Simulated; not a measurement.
# Structure of Na₅Zr₂F₁₃

Na₅Zr₂F₁₃ (space group C2/m, No. 12), a = 11.616 Å, b = 5.510 Å, c = 8.438 Å and β = 97.3°. This is the relaxed structure, by PBEsol.

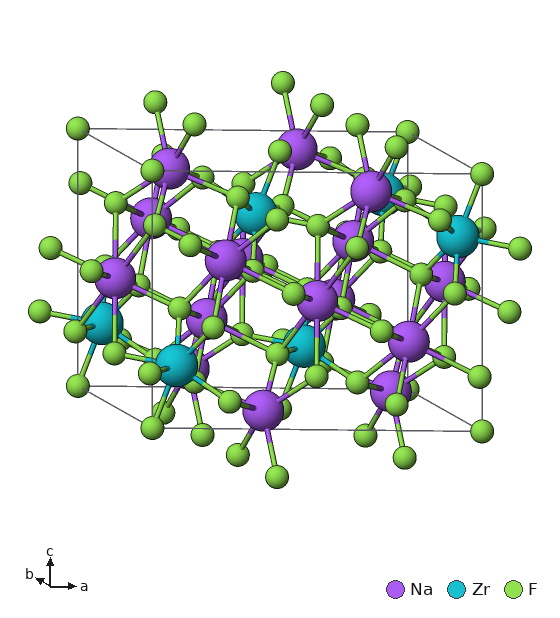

The frame is the conventional cell. Atoms beyond the cell are drawn where they complete the neighbours of those inside.

Of the 10 Na atoms in the cell, 4 have six F neighbours, 2.30–2.36 Å away. The other 6 have eight F neighbours, 2.30–2.58 Å away, at the corners of a cube. Each Zr has seven F neighbours, 2.04–2.12 Å away. The bonds link all atoms into one three-dimensional net.

The conventional cell holds 2 formula units in 535.7 Å³, which makes a density of 3.38 g/cm³. The run says nothing on whether this crystal structure is the stable one.

Run time: 100 s on 4 threads of Arm Neoverse V2, shared host (cell relaxation, PBEsol, Na5Zr2F13, 20 atoms, k-mesh 6×6×4, cutoff 420 eV).
